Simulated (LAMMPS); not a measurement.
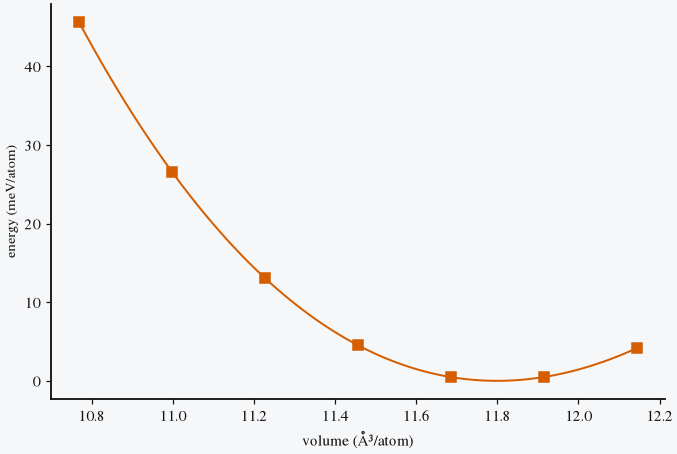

Plotted: energy against volume.

Calculation (LAMMPS 22 Jul 2025 update 4): interatomic potential or force field; energies at scaled volumes of the given cell, shape and fractions fixed unless a setting frees them, counted from the fit's minimum, third-order Birch-Murnaghan fit.

For which of these solids was it computed?
A. Cu, P6_3/mmc (No. 194)
B. C, P6_3/mmc (No. 194)
C. Cd, P6_3/mmc (No. 194)

Answer. A, Cu: energy from 0.48 meV/atom to 45.60 meV/atom, V0 11.8 Å³/atom, B0 139 GPa. The others give: C, energy from 0 meV/atom to 186 meV/atom, V0 5.984 Å³/atom, B0 714 GPa; Cd, energy from 0.03 meV/atom to 37.96 meV/atom, V0 22.09 Å³/atom, B0 69.6 GPa.

For C, limits of the calculation: UFF without charges types by coordination; the method fails on this cell; shape and atomic fractions are frozen while scaling, which makes layered, chain and framework solids too stiff.

For Cd, limits of the calculation: shape and atomic fractions are frozen while scaling, which makes layered, chain and framework solids too stiff.

For Cu, limits of the calculation: shape and atomic fractions are frozen while scaling, which makes layered, chain and framework solids too stiff.

Timing: 3 timed runs behind this took 0.24 to 0.81 s of wall time each, on one thread of Arm Neoverse N1 or Intel Xeon Platinum 8488C (Sapphire Rapids). Launch command: `lmp -in in.lammps -log none -nocite`. The hosts were shared, so the times are rough.
